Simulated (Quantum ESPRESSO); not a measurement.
# Band structure of ZnAu

ZnAu in the cubic space group Pm3̄m, a = 3.147 Å. The bands below were taken from a PBEsol calculation by Quantum ESPRESSO (a plane-wave cutoff of 544 eV and 12 × 12 × 12 k-points). Zero is the Fermi level.

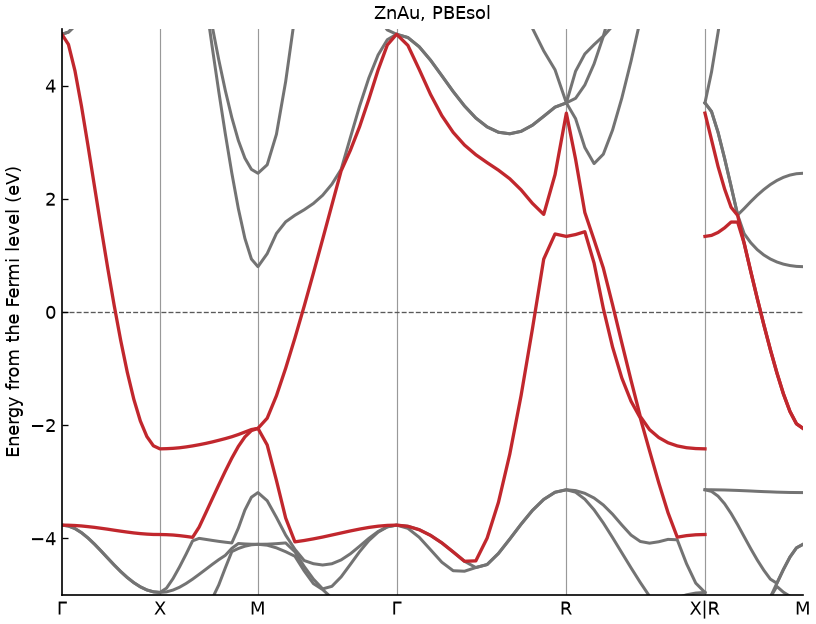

There is no gap: two bands pass through the Fermi level on the path. The lowest of them runs from −4.41 eV between Γ and R (about 40 % of the way from Γ) to 1.59 eV between R and M (about 27 % of the way from R). Another, higher up, runs from −2.42 eV at X to 4.91 eV at Γ. The run leaves out spin–orbit coupling, which for Au splits and shifts bands noticeably.

Measured cost of this study's runs, whether or not they are used above (Quantum ESPRESSO's pw.x, PBEsol, ZnAu, 2 atoms, cutoff 544.2 eV), all on 4 MPI ranks of Arm Neoverse V1, shared host:

| run | k-mesh | wall time |
| --- | --- | --- |
| SCF | 12×12×12 | 8.1 s |
| bands at fixed density | – | 7.2 s |

Each time is that of one step. Some steps read the files of earlier runs, which need not all be listed here.

[This study's Quantum ESPRESSO runs used version 7.5.]
